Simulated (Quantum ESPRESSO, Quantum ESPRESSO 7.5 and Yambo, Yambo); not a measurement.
## Si3N4 (Fd-3m): a self-consistent loop beyond G0W0, cycle by cycle

Wanted: G0W0 and self-consistent gaps of Si3N4 (Fd-3m).

Method: PBE and many-body steps on it, plane waves, in Quantum ESPRESSO 7.5 and Yambo 5.3.0.

**Experimental background.**

- Gap 4.3 ± 0.25 eV: gap from soft X-ray absorption and emission edges; soft X-ray absorption and emission spectroscopy; powder (earlier literature measurement) (quoted in “Photoluminescence and electronic transitions in cubic silicon nitride”, 2016, pmc:4698759).

## 1. The structure

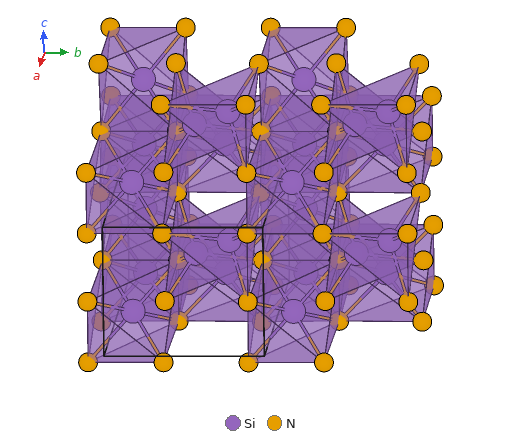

The cell as given, slightly off an axis (silicon purple, nitrogen orange). 1×2×2 cells are drawn. Some periodic images of atoms are drawn too.

The cell and positions are those that the Materials Project relaxed with its own functionals (PBE, PBE+U or r2SCAN), kept fixed. This is not the form that Si3N4 usually takes at ambient conditions.

## 2. Empty states on the mesh, 4×4×4 mesh, 206 bands

This step: Quantum ESPRESSO 7.5; DFT, PBE, plane waves, norm-conserving pseudopotentials.

The sums over transitions need many empty states on a uniform mesh; this step solves for them.

File pw.in:

```
&control
  calculation = 'nscf'
  prefix = 'x'
  outdir = 'o'
  pseudo_dir = 'pseudo'
/
&system
  ibrav = 0
  nat = 14
  ntyp = 2
  ecutwfc = 72.0
  nbnd = 206
  force_symmorphic = .true.
/
&electrons
  conv_thr = 1e-9
  electron_maxstep = 80
  diago_full_acc = .true.
  diago_thr_init = 5e-6
/
ATOMIC_SPECIES
  Si 28.085 Si.upf
  N 14.007 N.upf
CELL_PARAMETERS angstrom
  -0.0000000000 3.8937180000 3.8937180000
  3.8937180000 0.0000000000 3.8937180000
  3.8937180000 3.8937180000 -0.0000000000
ATOMIC_POSITIONS crystal
  Si 0.1250000000 0.1250000000 0.6250000000
  Si 0.1250000000 0.6250000000 0.1250000000
  Si 0.6250000000 0.1250000000 0.1250000000
  Si 0.1250000000 0.1250000000 0.1250000000
  Si 0.7500000000 0.7500000000 0.7500000000
  Si 0.5000000000 0.5000000000 0.5000000000
  N 0.3675630000 0.3675630000 0.3675630000
  N 0.3526890000 0.8824370000 0.8824370000
  N 0.8824370000 0.8824370000 0.3526890000
  N 0.8824370000 0.3526890000 0.8824370000
  N 0.3675630000 0.3675630000 0.8973110000
  N 0.3675630000 0.8973110000 0.3675630000
  N 0.8824370000 0.8824370000 0.8824370000
  N 0.8973110000 0.3675630000 0.3675630000
K_POINTS automatic
  4 4 4 0 0 0
```

On the command line:

```
$ OMP_NUM_THREADS=1 mpirun -n 16 pw.x -nk 4 -in pw.in > pw.out
```

Log:

```text
Program PWSCF v.7.5 starts

     This program is part of the open-source Quantum ESPRESSO suite
     for quantum simulation of materials; please cite
         "P. Giannozzi et al., J. Phys.:Condens. Matter 21 395502 (2009);
         "P. Giannozzi et al., J. Phys.:Condens. Matter 29 465901 (2017);
         "P. Giannozzi et al., J. Chem. Phys. 152 154105 (2020);
     in publications or presentations arising from this work. More details at

     Atomic positions and unit cell read from directory:
     o/x.save/

     Message from routine setup:
[...]
30.7604  30.7751  31.1273  31.1273  33.1296  33.1297  34.1308  34.1308
     [... 14 further rows ...]
    70.2988  70.6746  71.3061  71.3061  72.2534  72.2534  72.5592  72.5592
    72.8010  74.1440  74.1788  74.3534  74.3534  74.5568

          k = 0.3536 0.0000 0.0000 (  8220 PWs)   bands (ev):

     [... further k-points ...]

     highest occupied, lowest unoccupied level (ev):    10.9551   14.3533

     XML data file, pseudopotentials, collected wavefunctions

=------------------------------------------------------------------------------=
   JOB DONE.
=------------------------------------------------------------------------------=
```

Run time: 17 s. Hardware: 16 MPI ranks of Arm Neoverse V2, shared host; peak memory 1.5 GiB; 3.6 min of CPU time.

This step gave:

```
gap                                                           : 3.398 eV
k of the valence top                                          : 0, 0.25, -0.25
k of the conduction bottom                                    : 0, 0, 0
least direct gap                                              : 3.406 eV
k points computed                                             : 8
lowest point of the top converged band, above the valence top : 62.2658 eV
```

On this mesh the gap is 3.398 eV.

The density comes from a self-consistent run that is not shown.

## 3. Conversion and set-up

This step: Yambo 5.3.0; conversion and set-up on PBE, plane waves, norm-conserving pseudopotentials.

The states are converted to the many-body program's format and the q mesh is built.

On the command line:

```
$ (cd o/x.save; p2y > p2y.log; mv SAVE ../..); yambo > setup.log
```

Log:

```text
 Yambo, version 5.3.0

 [02] CORE Variables Setup
 =========================

  [02.01] Unit cells
  ==================

  Cell kind             :  FCC
  Atoms in the cell     :  Si  N
  number of Si atoms    :   6
  number of N  atoms    :   8

  List of atomic masses
  Mass of Si    :  28.08500
  Mass of N     :  14.00700

  List of atomic coordinates    : [cc]
  Si1       :  5.518545  5.518545  1.839515  order 1
  Si2       :  5.518545  1.839515  5.518545  order 2
  Si3       :  1.839515  5.518545  5.518545  order 3
  Si4       :  1.839515  1.839515  1.839515  order 4
[...]
==========================================

 IBZ Q-points                                      :   8
 BZ  Q-points                                      :   64

 K/Q-points units:
 rlu = crystal or reduced units; cc = cartesian coordinates; iku = interal k-units

 Q [1]          [rlu]:  0.000000  0.000000  0.000000
 Q [2]          [rlu]:  0.22808E-16 -0.49479E-17  0.25000
 Q [3]          [rlu]: -0.45615E-16  0.98957E-17 -0.50000
[...]
Q [7]          [rlu]: -0.20954E-17 -0.50000     -0.50000
 Q [8]          [rlu]:  0.250000 -0.500000 -0.250000

  [03.01] X indexes
  =================

   [03.01.01] Sigma indexes
   ========================

 [06] Game Over & Game summary
```

## 4. G0W0

G0W0 replaces the xc potential by the self-energy, built once from these orbitals. Only a window of levels is corrected, while the sums run over the empty bands that the input names.

This step: G0W0 on PBE, plane waves, norm-conserving pseudopotentials.

File gw1.in:

```
HF_and_locXC
gw0
dyson
ppa
em1d
rim_cut
RandQpts= 1000000
RandGvec= 1 RL
EXXRLvcs= 72 Ry
VXCRLvcs= 288 Ry
Chimod= "HARTREE"
% BndsRnXp
 1 | 206 |
%
NGsBlkXp= 9 Ry
% LongDrXp
 1 | 1 | 1 |
%
% GbndRnge
 1 | 206 |
%
DysSolver= "n"
ExtendOut
PPAPntXp= 27.21138 eV
% QPkrange
 6 | 6 | 31 | 34 |
 1 | 1 | 31 | 34 |
%
```

On the command line:

```
$ OMP_NUM_THREADS=2 mpirun -n 8 yambo -F gw1.in -J gw1 -C gw1 > gw1.log
```

Log:

```text
 Yambo, version 5.3.0

 [02] CORE Variables Setup
 =========================

  [... cell, symmetries and grids as in the set-up ...]

  [02.05] Energies & Occupations
  ==============================

  [X] === General ===
  [X] Electronic Temperature                        :  0.000000  0.000000 [eV K]
  [X] Bosonic    Temperature                        :  0.000000  0.000000 [eV K]
  [X] Finite Temperature mode                       : no
  [X] El. density                                   :  0.54207E+24 [cm-3]
  [X] Fermi Level                                   :  10.95512 [eV]

  [X] === Gaps and Widths ===
  [X] Conduction Band Min                           :  3.398220 [eV]
  [X] Valence Band Max                              :  0.000000 [eV]
  [X] Filled Bands                                  :   32
  [X] Empty Bands                                   :   33  206
  [X] Direct Gap                                    :  3.406488 [eV]
  [X] Direct Gap localized at k                     :  1
  [X] Indirect Gap                                  :  3.398220 [eV]
  [X] Indirect Gap between kpts                     :   6   1
  [X] Last valence band width                       :  0.702966 [eV]
  [X] 1st conduction band width                     :  3.290622 [eV]

 [03] Transferred momenta grid and indexing
 ==========================================

 IBZ Q-points                                      :   8
 BZ  Q-points                                      :   64

 K/Q-points units:
 rlu = crystal or reduced units; cc = cartesian coordinates; iku = interal k-units

 Q [1]          [rlu]:  0.000000  0.000000  0.000000
 Q [2]          [rlu]:  0.22808E-16 -0.49479E-17  0.25000
 Q [3]          [rlu]: -0.45615E-16  0.98957E-17 -0.50000
 Q [4]          [rlu]:  0.10477E-17  0.25000      0.25000
 Q [5]          [rlu]:  0.23174E-16  0.25000      0.50000
 Q [6]          [rlu]:  0.10266E-15  0.25000     -0.25000
 Q [7]          [rlu]: -0.20954E-17 -0.50000     -0.50000
 Q [8]          [rlu]:  0.250000 -0.500000 -0.250000

 [04] Coloumb potential Random Integration (RIM)
 ===============================================

  [04.01] RIM initialization
  ==========================

  * Diagonal components only detected *

  8 x (sBL volume)        :  0.038916 [a.u.]
  sBZ random points       :  1000000
  Points outside the sBZ  :   7996195
  RL volume               :  0.311329 [a.u.]
  Integrated volume       :  0.311477 [a.u.]

  [04.02] RIM integrals
  =====================

  Gamma point sphere radius             :  0.061470 [a.u.]
  Points outside the sphere             :   799659
  [Int_sBZ(q=0) 1/q^2]*(Vol_sBZ)^(-1/3) =:  7.764404
                                 should be <:  7.795600

  Summary of Coulomb integrals for non-metallic bands |Q|[au] RIM/Bare

  Q [1] 0.100000E-4 0.995998 * Q [2] 0.184879 1.064860
  Q [4] 0.213480 1.063764 * Q [6] 0.301906 1.026684
  Q [5] 0.354016 1.019317 * Q [3] 0.369758 1.017217
  Q [7] 0.426959 1.013693 * Q [8] 0.477355 1.010740

 [05] Dipoles
 ============

  [05.01] Setup: observables and procedures
  =========================================

  [WARNING] [x,Vnl] slows the Dipoles computation. To neglect it rename the ns.kb_pp file

 [06] Dynamic Dielectric Matrix (PPA)
 ====================================

 [SLK-Inversion]  Pools        :  2
 [SLK-Inversion]  BLACS grid   :  2  2

 [WR./gw1//ndb.pp]---------------------------------------------------------------
  Brillouin Zone Q/K grids (IBZ/BZ)                :    8   64    8   64
  RL vectors                                       :   9577 [WF]
  Coulomb cutoff potential                         : none
  Electronic Temperature                           :  0.000000 [K]
  Bosonic    Temperature                           :  0.000000 [K]
  PPA    diel. fun.  energies                      : Perdew, Burke & Ernzerhof(X)+Perdew, Burke & Ernzerhof(C)
  wavefunctions                                    : Perdew, Burke & Ernzerhof(X)+Perdew, Burke & Ernzerhof(C)
  Global Gauge                                     : length
  X matrix size                                    :   387
  X band range                                     :    1  206
  X e/h energy range                               : -1.000000 -1.000000 [eV]
  X Time ordering                                  : R
  X Hxc Kernel                                     : HARTREE
  X Drude frequency                                :  0.000000  0.000000
  X poles                                          :  100.0000 [o/o]
  RL vectors in the sum                            :   9577
  [r,Vnl] included                                 : yes
  Field direction                                  :  0.577350E-5  0.577350E-5  0.577350E-5
  BZ energy Double Grid                            : no
  BZ energy DbGd points                            : 0
  BZ Q point size factor                           : -1.000000
  X Optical Averaged directions                    : none

 [07] Local Exchange-Correlation + Non-Local Fock
 ================================================

 [VXC] Plane waves :   65763
 [EXS] Plane waves :   8291

 QP @ state[ 1 ] K range:  1  1
 QP @ state[ 1 ] b range:   31   34
 QP @ state[ 2 ] K range:   6   6
 QP @ state[ 2 ] b range:   31   34

 [xc] Functional : Perdew, Burke & Ernzerhof(X)+Perdew, Burke & Ernzerhof(C)
 [xc] LIBXC used to calculate xc functional
  PP Number of Atomic Species                      :  2
  NLCC RL compoments                               :   65763
  PP Number of Atomic Species                      :  2
  NLCC RL compoments                               :   65763

 [xc] E_xc :  -28.73699 [Ha]
      E_xc :  -57.47398 [Ry]

  Local XC kind (lXC) : Perdew, Burke & Ernzerhof(X)+Perdew, Burke & Ernzerhof(C)
  Non-Local XC kind (nlXC) : Hartree-Fock

  Corrections @ K [1] :  [eV]
 <31|nlXC|31> = -21.42819  0.38816E-17 <31|lXC|31> = -17.68827 -0.18882E-15
 <32|nlXC|32> = -21.42825 -0.38292E-17 <32|lXC|32> = -17.68828 -0.47204E-16
 <33|nlXC|33> = -6.721585 -0.81766E-18 <33|lXC|33> = -11.36948  0.47204E-16
 <34|nlXC|34> = -6.721595  0.13166E-17 <34|lXC|34> = -11.36948  0.000000

  Corrections @ K [6] :  [eV]
 <31|nlXC|31> = -20.81630 -0.26268E-17 <31|lXC|31> = -16.87491 -0.56645E-15
 <32|nlXC|32> = -21.47476 -0.16645E-17 <32|lXC|32> = -17.76122  0.000000
 <33|nlXC|33> = -6.589470  0.11693E-17 <33|lXC|33> = -11.63886 -0.18882E-15
 <34|nlXC|34> = -7.017722 -0.34937E-18 <34|lXC|34> = -12.25120  0.23602E-16

 [08] Dyson equation: Newton solver
 ==================================

  [08.01] G0W0 (W PPA)
  ====================

  [  GW  ] Bands range     :    1  206
  [GW/PPA] G damping       :  0.100000 [eV]

  QP @ state[ 1 ] K range:  1  1
  QP @ state[ 1 ] b range:   31   34
  QP @ state[ 2 ] K range:   6   6
  QP @ state[ 2 ] b range:   31   34

   Sc/G bands                                       :    1  206
   Sc/G damping                                     :  0.100000 ev
   Sc bands terminator                              : no
   Sx RL components                                 :   8291

   QP @ state[ 1 ] K range                          :  1  1
   QP @ state[ 1 ] b range                          :   31   34
   QP @ state[ 2 ] K range                          :   6   6
   QP @ state[ 2 ] b range                          :   31   34
   GF energies kind                                 : Perdew, Burke & Ernzerhof(X)+Perdew, Burke & Ernzerhof(C)
   GF WF`s kind                                     : Perdew, Burke & Ernzerhof(X)+Perdew, Burke & Ernzerhof(C)
   Xs energies kind                                 : Perdew, Burke & Ernzerhof(X)+Perdew, Burke & Ernzerhof(C)
   Xs WF`s kind                                     : Perdew, Burke & Ernzerhof(X)+Perdew, Burke & Ernzerhof(C)

 [11] Game Over & Game summary
```

Numbers from this step:

```yaml
g0w0_gap_on_the_points_computed: 4.356 eV
starting_gap_on_the_mesh: 3.398 eV
k_of_the_valence_top: 0, 0.25, -0.25
k_of_the_conduction_bottom: 0, 0, 0
least_direct_g0w0_gap_on_the_computed_points: 4.404 eV
z_at_the_valence_top: 0.8106
z_at_the_conduction_bottom: 0.8415
```

The gap on the mesh goes from 3.40 eV to 4.36 eV, a correction of +0.96 eV.

## 5. evGW0, cycle 1

This step: evGW0 on PBE, plane waves, norm-conserving pseudopotentials.

gw3.in, as its differences from gw1.in of step 4:

```diff
@@ -25,4 +25,4 @@
 % QPkrange
- 6 | 6 | 31 | 34 |
- 1 | 1 | 31 | 34 |
+ 1 | 8 | 29 | 35 |
 %
+GfnQPdb= "E < ./gw2/ndb.QP"
```

On the command line:

```
$ OMP_NUM_THREADS=2 mpirun -n 8 yambo -F gw3.in -J gw3,gw1_W -C gw3 > gw3.log
```

Log:

```text
 Yambo, version 5.3.0

 [02] CORE Variables Setup
 =========================

  [... cell, symmetries and grids as in the set-up ...]

  [02.05] Energies & Occupations
  ==============================

  [X] === General ===
  [X] Electronic Temperature                        :  0.000000  0.000000 [eV K]
  [X] Bosonic    Temperature                        :  0.000000  0.000000 [eV K]
  [X] Finite Temperature mode                       : no
  [X] El. density                                   :  0.54207E+24 [cm-3]
  [X] Fermi Level                                   :  10.95512 [eV]

  [X] === Gaps and Widths ===
  [X] Conduction Band Min                           :  3.398220 [eV]
  [X] Valence Band Max                              :  0.000000 [eV]
  [X] Filled Bands                                  :   32
  [X] Empty Bands                                   :   33  206
  [X] Direct Gap                                    :  3.406488 [eV]
  [X] Direct Gap localized at k                     :  1
  [X] Indirect Gap                                  :  3.398220 [eV]
  [X] Indirect Gap between kpts                     :   6   1
  [X] Last valence band width                       :  0.702966 [eV]
  [X] 1st conduction band width                     :  3.290622 [eV]

 [03] Transferred momenta grid and indexing
 ==========================================

 IBZ Q-points                                      :   8
 BZ  Q-points                                      :   64

 K/Q-points units:
 rlu = crystal or reduced units; cc = cartesian coordinates; iku = interal k-units

 Q [1]          [rlu]:  0.000000  0.000000  0.000000
 Q [2]          [rlu]:  0.22808E-16 -0.49479E-17  0.25000
 Q [3]          [rlu]: -0.45615E-16  0.98957E-17 -0.50000
[...]
[G+QP] Indirect Gap                               :  4.356384 [eV]
  [G+QP] Indirect Gap between kpts                  :   6   1
  [G+QP] Last valence band width                    :  0.807406 [eV]
  [G+QP] 1st conduction band width                  :  3.539432 [eV]

  [coarse-grid] Minimum Bare Gap        [ev]:  3.398220
  [coarse-grid] Minimum Gap Correction  [ev]:  0.958164

  Eqp @ K [1]
  -21.69523 -17.90412 -16.83553 -16.83553 -16.83553 -15.72163 -15.72163 -15.72163
  -12.08876 -10.90064 -10.23705 -10.23705 -10.23705  -8.28649  -8.28649  -4.80709
  -4.807093 -4.807093 -2.663700 -2.663700 -2.663700 -2.157723 -2.157723 -2.157723
[...]
Eqp @ K [2]
[...]
Eqp @ K [3]
[...]
Eqp @ K [4]
[...]
Eqp @ K [5]
[...]
[... 2 further k-points ...]
  Eqp @ K [8]
[...]
13.54380  13.54380  13.63481  13.63481  14.31451  14.31451  14.45883  14.45883
   15.30910  15.30910  15.59465  15.59465  16.68694  16.68694  17.08096  17.08096

 [07] Dipoles
 ============

  [07.01] Setup: observables and procedures
  =========================================

 [08] Dynamic Dielectric Matrix (PPA)
 ====================================

   Sc/G bands                                       :    1  206
   Sc/G damping                                     :  0.100000 ev
   Sc bands terminator                              : no
   Sx RL components                                 :   8291

   QP @ state[ 1 ] K range                          :   1   8
   QP @ state[ 1 ] b range                          :   29   35
   GF energies kind                                 : Perdew, Burke & Ernzerhof(X)+Perdew, Burke & Ernzerhof(C)+ E < ./gw2/ndb.QP + @E Fit
   GF WF`s kind                                     : Perdew, Burke & Ernzerhof(X)+Perdew, Burke & Ernzerhof(C)
   Xs energies kind                                 : Perdew, Burke & Ernzerhof(X)+Perdew, Burke & Ernzerhof(C)
   Xs WF`s kind                                     : Perdew, Burke & Ernzerhof(X)+Perdew, Burke & Ernzerhof(C)

 [13] Game Over & Game summary
```

Numbers from this step:

```
quasiparticle gap on the mesh                         : 4.499 eV
gap of the density functional on the mesh             : 3.398 eV
k of the valence top                                  : 0, 0.25, -0.25
k of the conduction bottom                            : 0, 0, 0
least direct quasiparticle gap on the computed points : 4.549 eV
Z at the valence top                                  : 0.8158
Z at the conduction bottom                            : 0.8514
```

Against G0W0 in Yambo (4×4×4 mesh, 206 bands, screening to 122.5 eV, Godby-Needs plasmon pole), the gap moves by +0.143 eV.

The program's own table gives 4.642 eV, which is too large where the input levels are shifted: this version takes Σc at the unshifted level E₀, yet steps from the shifted one. The value above is the Newton step from E₀, E₀ + Z(Σc + Σx − Vxc), rebuilt from the printed columns.

## 6. evGW0, cycle 2

The corrected levels of the last cycle go back in.

gw4.in, as its differences from gw3.in of step 5:

```diff
@@ -27,2 +27,2 @@
 %
-GfnQPdb= "E < ./gw2/ndb.QP"
+GfnQPdb= "E < ./gw3_fix/ndb.QP"
```

On the command line:

```
$ OMP_NUM_THREADS=2 mpirun -n 8 yambo -F gw4.in -J gw4,gw1_W -C gw4 > gw4.log
```

Log:

```text
 Yambo, version 5.3.0

 [02] CORE Variables Setup
 =========================

  [... cell, symmetries and grids as in the set-up ...]

  [02.05] Energies & Occupations
  ==============================

  [X] === General ===
  [X] Electronic Temperature                        :  0.000000  0.000000 [eV K]
  [X] Bosonic    Temperature                        :  0.000000  0.000000 [eV K]
  [X] Finite Temperature mode                       : no
  [X] El. density                                   :  0.54207E+24 [cm-3]
[...]
Sx RL components                                 :   8291

   QP @ state[ 1 ] K range                          :   1   8
   QP @ state[ 1 ] b range                          :   29   35
   GF energies kind                                 : Perdew, Burke & Ernzerhof(X)+Perdew, Burke & Ernzerhof(C)+ E < ./gw2/ndb.QP + @E Fit+ E < ./gw3_fix/
   GF WF`s kind                                     : Perdew, Burke & Ernzerhof(X)+Perdew, Burke & Ernzerhof(C)
   Xs energies kind                                 : Perdew, Burke & Ernzerhof(X)+Perdew, Burke & Ernzerhof(C)
   Xs WF`s kind                                     : Perdew, Burke & Ernzerhof(X)+Perdew, Burke & Ernzerhof(C)

 [13] Game Over & Game summary
```

This step gave:

* quasiparticle gap on the mesh: 4.519 eV
* gap of the density functional on the mesh: 3.398 eV
* k of the valence top: 0, 0.25, -0.25
* k of the conduction bottom: 0, 0, 0
* least direct quasiparticle gap on the computed points: 4.569 eV

Against the cycle before, the gap moves by +0.020 eV.

The program's own table gives 4.681 eV, which is too large where the input levels are shifted: this version takes Σc at the unshifted level E₀, yet steps from the shifted one. The value above is the Newton step from E₀, E₀ + Z(Σc + Σx − Vxc), rebuilt from the printed columns.

(Part 1 of 2 ends here.)

[Paths, hosts, dates, memory and timing lines, banners, echoed tables and standing remarks are left out of the program output.]

[Logs are printed without paths, hosts, clocks, repeated set-up lines and the standing remarks that a program may print on its own settings, such as how far it seeks lower states.]

[Runs of the session that timed out or met a known fault of the program may be left out.]

[Hosts, paths, dates, database ids (printed as entryN), source tags and the programs' standing remarks are cut or masked in the printed files.]
